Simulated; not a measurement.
## Geometry relaxation of EuPtAs (part 1 of 2)

- system: EuPtAs (I4₁md, 6 atoms in the cell)
- method: DFT PBE, scalar-relativistic, plane waves, PAW, spin-polarised

The structure derives from a Materials Project entry. Figures and captions count atoms from 1; the log counts them from 0 in places.

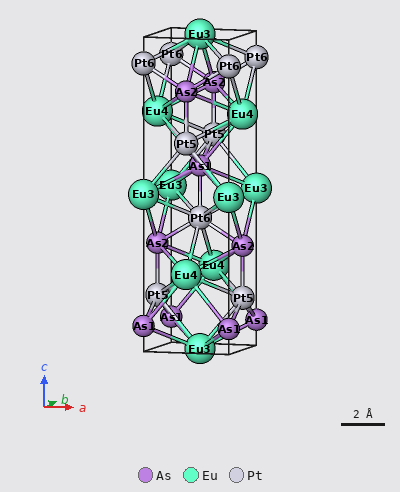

**Figure 1.** The structure as given in the input (ball-and-stick view of the cell 2 times as large as that of the calculation, set on its symmetry axes, seen slightly off an axis; atoms are numbered from 1 in the order of the input). An atom can appear more than once, as a periodic image. Near neighbours in the periodic cell (some may lie outside the picture): As has 6 Eu at 3.23 to 3.28 Å and 3 Pt at 2.46 to 2.47 Å; Eu has 6 As at 3.23 to 3.28 Å and 6 Pt at 3.24 to 3.27 Å; Pt has 3 As at 2.46 to 2.47 Å and 6 Eu at 3.24 to 3.27 Å.

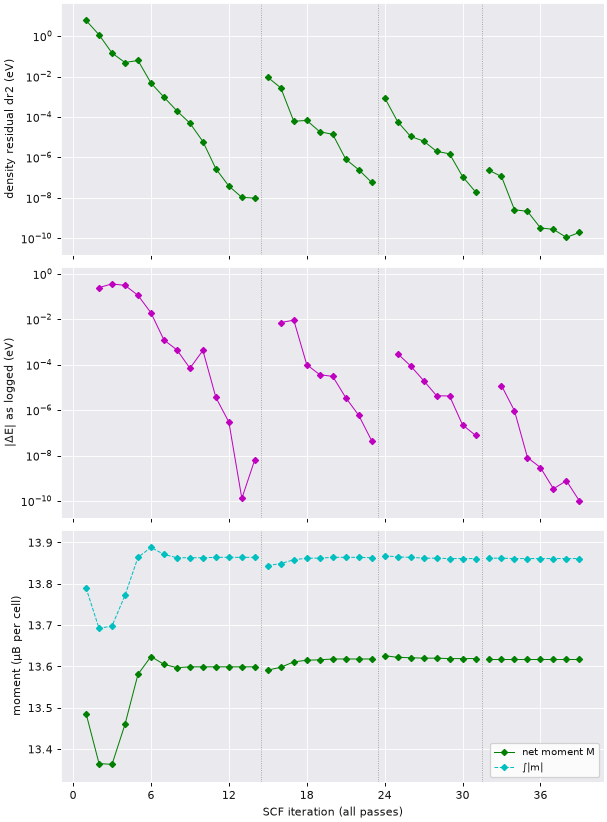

**Figure 2.** Convergence of the self-consistent field: density residual dr2, size of the energy change and magnetic moment against the SCF iteration. The dotted lines part the SCF passes of the relaxation: geometry steps, rejected trials and re-solves on a re-selected basis. The passes take 14, 9, 8 and 8 iterations. The net moment goes from 13.5 to 13.6 μB per cell.

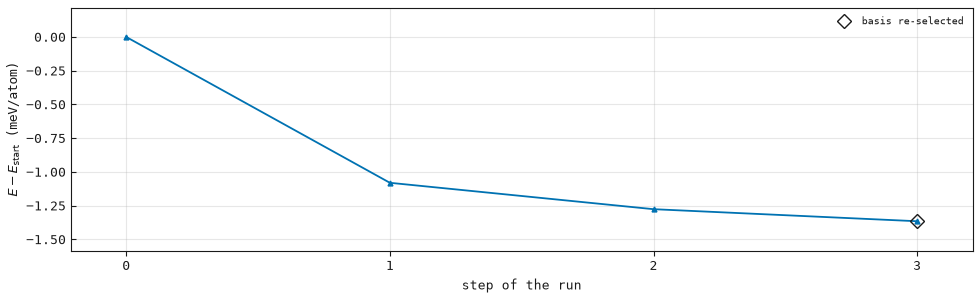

**Figure 3.** Progress of the relaxation, step by step (the first geometry is step 0 here and step 1 in the log).

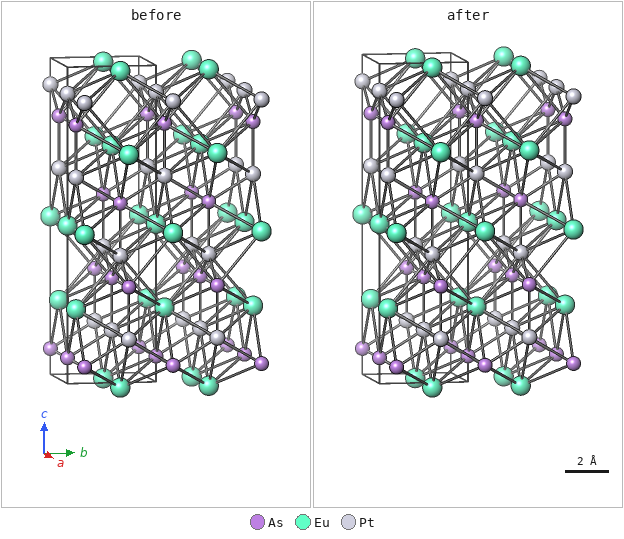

**Figure 4.** Before (left) and after (right) the relaxation, at one scale (ball-and-stick view of the cell 2 times as large as that of the calculation, set on its symmetry axes, repeated 2 × 2 × 1, seen slightly off an axis). Over 2 geometry steps the energy falls by 1.3 meV per atom. Largest force component: 0.032 eV/Å at the start, 0.01 eV/Å at the end. Pressure: 1.09 GPa at the start and −0.01 GPa at the end. The largest moves relative to the cell, 0.008 Å, are those of As1 and As2. Largest moves by element: As 0.008 Å, Eu 0.007 Å, Pt 0.001 Å. Cell: a = b 4.232 → 4.231 Å (0.0 %), c 14.946 → 15.102 Å (+1.0 %). Volume +1.0 %. Among the contacts that change: As1–Eu4 3.284 → 3.315 Å, As1–Pt6 2.473 → 2.490 Å, Eu3–Pt5 3.266 → 3.282 Å, As1–Pt5 2.464 → 2.475 Å. The space group stays I4_1md (No. 109). A last SCF at the same geometry on a re-selected plane-wave basis shifts the energy by −0.1 meV per atom. (Atoms are counted from 1 in the order of the input.)

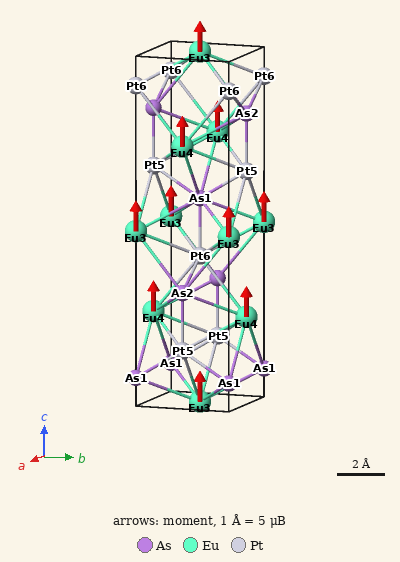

**Figure 5.** Magnetic moments of the sites as red arrows (ball-and-stick view of the cell 2 times as large as that of the calculation, set on its symmetry axes, seen slightly off an axis; atoms are numbered from 1 in the order of the input); small moments hardly show. The run is collinear, so the axis drawn is arbitrary. Site moments: Eu3, Eu4 (6.69 μB). They are counted near the atoms and needn't add up to the moment of the cell.

The input that produced these results follows, with the program's output.

**Input**
```yaml
crystal:
  lattice:
    - [-2.1158131556, 2.1158131556, 7.4732050028]
    - [2.1158131556, -2.1158131556, 7.4732050028]
    - [2.1158131556, 2.1158131556, -7.4732050028]
  atoms:
    - { symbol: As, position: [0.08150603, 0.08150603, 0.0] }
    - { symbol: As, position: [0.83150603, 0.33150603, 0.5] }
    - { symbol: Eu, position: [0.49953758, 0.49953758, 0.0], spin: 7.0 }
    - { symbol: Eu, position: [0.24953758, 0.74953758, 0.5], spin: 7.0 }
    - { symbol: Pt, position: [0.66603045, 0.16603045, 0.5] }
    - { symbol: Pt, position: [0.91603045, 0.91603045, 0.0] }
basis:
  ecutwfc: 420
  ecutrho_ratio: 4
kpoints:
  mp_grid: { grid: [6, 6, 6] }
hamiltonian:
  xc: pbe
scf:
  occupations: { method: gaussian, width: 0.05 }
output:
  forces: true
  stress: true
  eigenvalues: true
  populations: true
magnetization:
  spin_polarized: true
relax:
  f_tol: 0.03
  max_steps: 60
  cell: { stress_tol: 0.3 }
```

Command:
```bash
dft run input.yaml --threads 4 --pin off --max-ram 7168MiB --backend cpu --events-out ev --progress --plain --runs-dir out
```

**Output**
```
basis.fft_grid_basis auto: the FFT boxes are laid along the combinations [[1, 0, 1], [0, 1, 1], [0, 0, 1]] of the cell's own vectors, 4.232, 4.232 and 8.050 Å long. The dense box has 30×30×54 points. Along the cell's own vectors, as sized, it would have 54×54×54, 3.24 times as many. Of the 8 symmetry operations that the crystal satisfies within crystal.symmetry.tolerance (time reversal apart; of a slab, those that keep its plane) the dense box along the cell's own vectors carries 8, and the one as laid loses 6 of those. basis.fft_grid_basis: typed keeps the cell's own vectors: state it where this run's energies or levels are differenced outside the engine with another run's, or held beside a run that keeps those vectors.
Eu: projections on atomic orbitals take those of the free atom [Kr 4d10] 4f7 5s2 5p6 5d0 6s2, of charge +0.00 (hamiltonian.pseudopotentials.projection_atoms); the dataset's partial waves leave at most 1.0e-3 of an orbital's norm unspanned inside its sphere
Engine: dft, aarch64-unknown-linux-gnu
Pseudopotentials: kind: paw
Pseudopotential: As, paw, valence charge 15, recommended cutoff 420 eV (normal), As.paw
Pseudopotential: Eu, paw, valence charge 17, recommended cutoff 420 eV (normal), Eu.paw
Pseudopotential: Pt, paw, valence charge 18, recommended cutoff 420 eV (normal), Pt.paw
Functional definition: PBE
  parameter kappa = 0.804
  parameter beta = 0.06672455060314922
  exchange = pbe_x(kappa = kappa, mu = beta*pi^2/3)
  correlation = pbe_c(beta = beta)
Crystal: 6 atoms, lattice volume = 133.820 Å³
Basis set: ecut = 420 eV, 2585 PW (Γ), FFT grids on a1+a3, a2+a3, a3, exchange–correlation on 60×60×108 points (8 copies of the dense FFT grid, shifted against one another)
Bands: 69, of which v1, the nominal top of the filled ones, is band 50 counted from 1 (49 counted from 0)
Symmetry: 8 space group operations
Space group: I41md (ITA 109), of the structure as read, at distance tolerance 5.1e-5 Å
Magnetic group: BNS 109.239 (UNI 899), of the structure as read, at distance tolerance 5.1e-5 Å
k-points: 30 of 216 (time reversal used)
Non-local potential: As, projectors of the file, l = 0: 2, l = 1: 2, l = 2: 3, l = 3: 1
Non-local potential: Eu, projectors of the file, l = 0: 3, l = 1: 2, l = 2: 2, l = 3: 3
Non-local potential: Pt, projectors of the file, l = 0: 3, l = 1: 2, l = 2: 2, l = 3: 1
PAW form: soft (Blöchl's): semilocal exchange-correlation on the pseudo side does not see the compensation charge
PAW one-centre angular grid: As, 590 points (default); XC on 64 Gauss nodes
PAW one-centre angular grid: Eu, 590 points (default); XC on 64 Gauss nodes
PAW one-centre angular grid: Pt, 590 points (default); XC on 64 Gauss nodes
Initial density: superposition of atomic densities (chi_scale 0.1, normalization cell)
Starting moments: Σ|m| = 14 μB on 2 of 6 sites
Initial wavefunctions: pseudopotential atomic-orbital guess
Functional: x = pbe(κ = 0.804, μ = 0.2195149727645171), c = pbe(β = 0.06672455060314922)
SCF iter   1: F=—  HF=-52297.354290 eV  |F-HF|=—  |Δ(HF+E_count)|=         —  Δρ=4.23e-2 (↑4.23e-2 ↓3.14e-2)  dr2=6.00e0  dr2_m=6.08e-1  M=13.486 μB ∫|m|=13.790 μB  β_m=0.30  ethr=3.10e-3  ⟨swp⟩=5.8  Hψ=13910  notcnv=0  defer=7
Mixer restart at iter 1: flushing history
preconditioner: auto → Kerker (q_TF=auto, 2.599 Å⁻¹)  [metal: Δε(μ)=0.008 eV  Ē_g=10.102 eV  σ=0.050 eV  W_gap=0.09  n_scr=42 (ndim 8)  ℏωp=24.9 eV  f_vac=0.000  D(μ)=13.69/eV (n_scr^D=174)]
spin=Collinear: Kerker preconditioning applied to the charge; magnetization (m = ρ↑ − ρ↓) channel mixes plain (no charge-response kernel on spin).
SCF iter   2: F=—  HF=-52297.100573 eV  |F-HF|=—  |Δ(HF+E_count)|=   2.54e-1  Δρ=2.35e-2 (↑2.35e-2 ↓1.72e-2)  dr2=1.17e0  dr2_m=2.52e-1  M=13.365 μB ∫|m|=13.692 μB  β_m=0.43  ethr=3.10e-3  ⟨swp⟩=2.6  Hψ=6706  notcnv=0  defer=382
SCF iter   3: F=—  HF=-52297.466319 eV  |F-HF|=—  |Δ(HF+E_count)|=   3.66e-1  Δρ=1.21e-2 (↑1.21e-2 ↓6.44e-3)  dr2=1.46e-1  dr2_m=6.73e-2  M=13.363 μB ∫|m|=13.698 μB  β_m=0.71  ethr=1.17e-3  ⟨swp⟩=2.2  Hψ=6276  notcnv=0  defer=382
SCF iter   4: F=—  HF=-52297.782411 eV  |F-HF|=—  |Δ(HF+E_count)|=   3.16e-1  Δρ=5.21e-3 (↑5.21e-3 ↓1.93e-3)  dr2=4.97e-2  dr2_m=7.50e-3  M=13.460 μB ∫|m|=13.772 μB  β_m=0.86  ethr=1.46e-4  ⟨swp⟩=3.0  Hψ=8248  notcnv=0  defer=390
SCF iter   5: F=—  HF=-52297.897582 eV  |F-HF|=—  |Δ(HF+E_count)|=   1.15e-1  Δρ=5.10e-3 (↑5.10e-3 ↓1.15e-3)  dr2=6.30e-2  dr2_m=5.83e-3  M=13.581 μB ∫|m|=13.864 μB  β_m=0.93  ethr=4.97e-5  ⟨swp⟩=2.1  Hψ=7466  notcnv=0  defer=390
SCF iter   6: F=—  HF=-52297.917043 eV  |F-HF|=—  |Δ(HF+E_count)|=   1.95e-2  Δρ=1.01e-3 (↑1.01e-3 ↓7.16e-4)  dr2=4.81e-3  dr2_m=1.86e-4  M=13.624 μB ∫|m|=13.888 μB  β_m=0.96  ethr=4.97e-5  ⟨swp⟩=3.4  Hψ=8393  notcnv=0  defer=394
SCF iter   7: F=—  HF=-52297.918285 eV  |F-HF|=—  |Δ(HF+E_count)|=   1.24e-3  Δρ=3.69e-4 (↑3.69e-4 ↓3.00e-4)  dr2=9.64e-4  dr2_m=2.46e-5  M=13.605 μB ∫|m|=13.871 μB  β_m=0.90  ethr=4.81e-6  ⟨swp⟩=2.0  Hψ=7326  notcnv=0  defer=394
SCF iter   8: F=—  HF=-52297.917830 eV  |F-HF|=—  |Δ(HF+E_count)|=   4.55e-4  Δρ=2.03e-4 (↑2.03e-4 ↓1.38e-4)  dr2=2.01e-4  dr2_m=1.24e-5  M=13.597 μB ∫|m|=13.863 μB  β_m=0.83  ethr=9.64e-7  ⟨swp⟩=2.0  Hψ=6517  notcnv=0  defer=394
SCF iter   9: F=—  HF=-52297.917759 eV  |F-HF|=—  |Δ(HF+E_count)|=   7.08e-5  Δρ=1.05e-4 (↑1.05e-4 ↓6.38e-5)  dr2=4.99e-5  dr2_m=2.18e-6  M=13.599 μB ∫|m|=13.863 μB  β_m=0.92  ethr=2.01e-7  ⟨swp⟩=2.0  Hψ=7210  notcnv=0  defer=394
SCF iter  10: F=—  HF=-52297.918190 eV  |F-HF|=—  |Δ(HF+E_count)|=   4.31e-4  Δρ=5.16e-5 (↑5.16e-5 ↓1.81e-5)  dr2=6.14e-6  dr2_m=8.55e-7  M=13.599 μB ∫|m|=13.863 μB  β_m=0.96  ethr=4.99e-8  ⟨swp⟩=2.0  Hψ=6667  notcnv=0  defer=394
SCF iter  11: F=—  HF=-52297.918194 eV  |F-HF|=—  |Δ(HF+E_count)|=   3.66e-6  Δρ=1.28e-5 (↑1.28e-5 ↓5.35e-6)  dr2=2.75e-7  dr2_m=5.20e-8  M=13.599 μB ∫|m|=13.864 μB  β_m=0.98  ethr=6.14e-9  ⟨swp⟩=2.0  Hψ=6805  notcnv=0  defer=394
SCF iter  12: F=—  HF=-52297.918194 eV  |F-HF|=—  |Δ(HF+E_count)|=   3.00e-7  Δρ=2.52e-6 (↑1.94e-6 ↓2.52e-6)  dr2=3.88e-8  dr2_m=8.00e-10  M=13.599 μB ∫|m|=13.864 μB  β_m=0.99  ethr=2.75e-10  ⟨swp⟩=2.0  Hψ=6827  notcnv=0  defer=394
SCF iter  13: F=—  HF=-52297.918194 eV  |F-HF|=—  |Δ(HF+E_count)|=  1.31e-10  Δρ=2.29e-6 (↑2.29e-6 ↓6.71e-7)  dr2=1.07e-8  dr2_m=1.52e-9  M=13.599 μB ∫|m|=13.864 μB  β_m=0.99  ethr=3.88e-11  ⟨swp⟩=2.1  Hψ=6078  notcnv=0  defer=394
SCF iter  14: F=-52297.918194 eV  HF=-52297.918194 eV  |F-HF|=9.74e-9  |Δ(HF+E_count)|=   6.69e-9  Δρ=2.49e-6 (↑2.49e-6 ↓3.19e-7)  dr2=9.78e-9  dr2_m=1.79e-9  M=13.599 μB ∫|m|=13.864 μB  ethr=1.07e-11  ⟨swp⟩=9.4  Hψ=17550  notcnv=0
SCF 1 converged in 14 iterations: F = -52297.918194 eV  dr2 = 9.78e-9
  greatest PAW one-centre occupation: 1.000 electrons in one spin orbital (limit 2), on the Pt atom at site 5 (counted from 0), in its partial waves of l = 0
relax step   1: F+E_penalty+E_count = -52297.91819384 eV  Δ(F+E_penalty+E_count) = +0.000e0 eV  max|allowed force component| = 3.196e-2 eV/Å  Δτ_max = 0.0000 Å  P = +1.091 GPa  Ω = 133.820 Å³  (14 SCF iters, dr2 threshold 1.00e-7 eV, accepted)
Crystal: 6 atoms, lattice volume = 135.824 Å³
Basis set: ecut = 420 eV, 2601 PW (Γ), FFT grids on a1+a3, a2+a3, a3, exchange–correlation on 60×60×108 points (8 copies of the dense FFT grid, shifted against one another)
Initial density: handed on by an earlier stage of this run
Starting moments: Σ|m| = 14 μB on 2 of 6 sites; this step starts from the density that it was given
Initial wavefunctions: those handed on with the density
iter 1 solved again at ethr=8.67e-6 eV; its pass at ethr=3.10e-3 eV (dr2=8.67e-3 eV) is discarded
SCF iter   1: F=—  HF=-52297.907943 eV  |F-HF|=—  |Δ(HF+E_count)|=         —  Δρ=5.63e-3 (↑5.63e-3 ↓4.81e-3)  dr2=9.25e-3  dr2_m=3.28e-2  M=13.591 μB ∫|m|=13.844 μB  β_m=0.30  ethr=8.67e-6  ⟨swp⟩=2.1  Hψ=18216  notcnv=0
preconditioner: auto → Kerker (q_TF=auto, 2.593 Å⁻¹)  [metal: Δε(μ)=0.006 eV  Ē_g=10.090 eV  σ=0.050 eV  W_gap=0.07  n_scr=42 (ndim 8)  ℏωp=24.7 eV  f_vac=0.000  D(μ)=6.70/eV (n_scr^D=54)]
spin=Collinear: Kerker preconditioning applied to the charge; magnetization (m = ρ↑ − ρ↓) channel mixes plain (no charge-response kernel on spin).
SCF iter   2: F=—  HF=-52297.915223 eV  |F-HF|=—  |Δ(HF+E_count)|=   7.28e-3  Δρ=3.98e-3 (↑3.98e-3 ↓3.49e-3)  dr2=2.77e-3  dr2_m=1.70e-2  M=13.598 μB ∫|m|=13.849 μB  β_m=0.65  ethr=8.67e-6  ⟨swp⟩=2.0  Hψ=4730  notcnv=0
SCF iter   3: F=—  HF=-52297.924504 eV  |F-HF|=—  |Δ(HF+E_count)|=   9.28e-3  Δρ=3.62e-4 (↑3.29e-4 ↓3.62e-4)  dr2=6.16e-5  dr2_m=1.39e-4  M=13.611 μB ∫|m|=13.858 μB  β_m=0.68  ethr=2.77e-6  ⟨swp⟩=2.0  Hψ=7435  notcnv=0
SCF iter   4: F=—  HF=-52297.924606 eV  |F-HF|=—  |Δ(HF+E_count)|=   1.02e-4  Δρ=2.10e-4 (↑2.10e-4 ↓6.96e-5)  dr2=6.84e-5  dr2_m=1.26e-5  M=13.615 μB ∫|m|=13.862 μB  β_m=0.66  ethr=6.16e-8  ⟨swp⟩=2.0  Hψ=7077  notcnv=0
SCF iter   5: F=—  HF=-52297.924643 eV  |F-HF|=—  |Δ(HF+E_count)|=   3.67e-5  Δρ=8.60e-5 (↑8.60e-5 ↓4.25e-5)  dr2=1.88e-5  dr2_m=1.88e-6  M=13.616 μB ∫|m|=13.862 μB  β_m=0.83  ethr=6.16e-8  ⟨swp⟩=2.0  Hψ=5627  notcnv=0
SCF iter   6: F=—  HF=-52297.924674 eV  |F-HF|=—  |Δ(HF+E_count)|=   3.10e-5  Δρ=7.29e-5 (↑7.29e-5 ↓1.68e-5)  dr2=1.40e-5  dr2_m=1.26e-6  M=13.618 μB ∫|m|=13.864 μB  β_m=0.91  ethr=1.88e-8  ⟨swp⟩=2.0  Hψ=6660  notcnv=0
SCF iter   7: F=—  HF=-52297.924678 eV  |F-HF|=—  |Δ(HF+E_count)|=   3.61e-6  Δρ=1.03e-5 (↑1.03e-5 ↓9.84e-6)  dr2=8.27e-7  dr2_m=6.45e-9  M=13.618 μB ∫|m|=13.864 μB  β_m=0.80  ethr=1.40e-8  ⟨swp⟩=2.0  Hψ=6662  notcnv=0
SCF iter   8: F=—  HF=-52297.924677 eV  |F-HF|=—  |Δ(HF+E_count)|=   6.01e-7  Δρ=6.77e-6 (↑6.77e-6 ↓5.58e-6)  dr2=2.49e-7  dr2_m=5.99e-9  M=13.618 μB ∫|m|=13.864 μB  β_m=0.90  ethr=8.27e-10  ⟨swp⟩=2.0  Hψ=6284  notcnv=0
SCF iter   9: F=-52297.924677 eV  HF=-52297.924677 eV  |F-HF|=4.72e-8  |Δ(HF+E_count)|=   4.54e-8  Δρ=6.58e-6 (↑6.58e-6 ↓1.52e-6)  dr2=5.89e-8  dr2_m=1.33e-8  M=13.618 μB ∫|m|=13.863 μB  ethr=2.49e-10  ⟨swp⟩=3.7  Hψ=14412  notcnv=0
SCF 2 converged in 9 iterations: F = -52297.924677 eV  dr2 = 5.89e-8
relax step   2: F+E_penalty+E_count = -52297.92467712 eV  Δ(F+E_penalty+E_count) = -6.483e-3 eV  max|allowed force component| = 1.786e-2 eV/Å  Δτ_max = 0.0079 Å  P = -0.405 GPa  Ω = 135.824 Å³  energy of the carried Pulay correction = -8.028e-4 eV  (9 SCF iters, dr2 threshold 6.00e-7 eV, accepted)
Crystal: 6 atoms, lattice volume = 135.186 Å³
Basis set: ecut = 420 eV, 2589 PW (Γ), FFT grids on a1+a3, a2+a3, a3, exchange–correlation on 60×60×108 points (8 copies of the dense FFT grid, shifted against one another)
iter 1 solved again at ethr=7.21e-7 eV; its pass at ethr=3.10e-3 eV (dr2=7.21e-4 eV) is discarded
```

Run time: the PBE cell relaxation behind this (6 atoms in its input) took 76 s of wall time on 4 threads of Arm Neoverse V2, with a peak memory of 0.81 GiB. The host was shared, so the time is rough. The program was a development build.
